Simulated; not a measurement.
# HfC: phonon dispersion

HfC, cubic, space group Fm3̄m (No. 225), with a = 4.607 Å. The phonons were computed with PBEsol from force constants that density-functional perturbation theory gave on 4 × 4 × 4 wavevectors (a plane-wave cutoff of 420 eV and 16 × 16 × 16 k-points), at the computed lattice constants. Acoustic and optical branches have colours of their own.

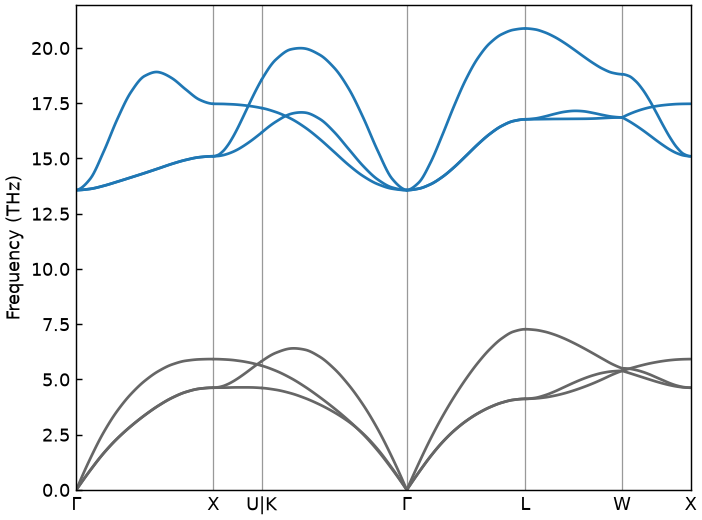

The primitive cell holds two atoms, which makes six branches: three acoustic ones and three optical ones. On the lines shown the spectrum ends at 20.88 THz, at L. A gap from 7.27 to 13.57 THz parts the acoustic from the optical branches on these lines. Along Γ–X, for example, the two lowest branches coincide: they are the transverse acoustic pair, which reaches 4.63 THz at X.

```
point                      frequencies (THz)
    Γ                  0.00 (3×), 13.57 (3×)
    X     4.63 (2×), 5.92, 15.10 (2×), 17.47
 U, K  4.61, 5.62, 5.82, 16.17, 17.28, 18.56
    L     4.12 (2×), 7.27, 16.77 (2×), 20.88
    W     5.39 (2×), 5.50, 16.86 (2×), 18.81
```

Measured cost: 6.4 min on 4 threads of Arm Neoverse V2, shared host (DFPT phonons, PBEsol, HfC, 2 atoms, k-mesh 16×16×16, cutoff 420 eV, q-mesh 4×4×4).
